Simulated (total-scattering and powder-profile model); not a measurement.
# Peak width and particle size: Sr₃Fe₂Cl₂O₄

Sr₃Fe₂Cl₂O₄, tetragonal, space group I4/mmm (No. 139), with a = 4.079 Å and c = 22.749 Å (computed by DFT). The scattering of X-rays by spheres cut from this crystal, 1, 1.2 and 3.6 nm across, was summed over all pairs of atoms (Debye's formula). The particles keep the crystal's positions; real surfaces would relax.

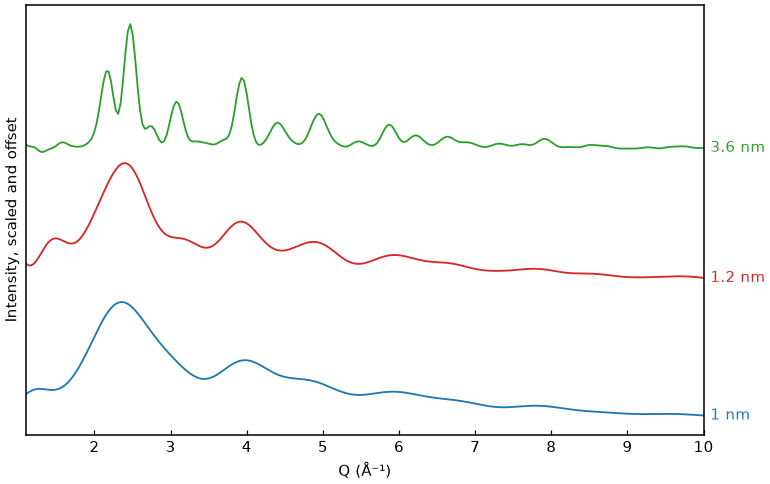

The strongest peak of the largest particle stands at 2.47 Å⁻¹. Its width at half height, counted from the valleys beside it, shrinks from 0.66 Å⁻¹ at 1.2 nm to 0.17 Å⁻¹ at 3.6 nm. A sphere of diameter D gives peaks about 7/D wide, 0.19 Å⁻¹ for 3.6 nm. The smallest particle has only 27 atoms, the largest 1399. With so few, the lines of the crystal become broad humps. Cut out around one atom, the smallest sphere doesn't have the crystal's composition either: it holds 6 Sr, 4 Fe, 5 Cl and 12 O atoms. The run says nothing on whether this crystal structure is the stable one.
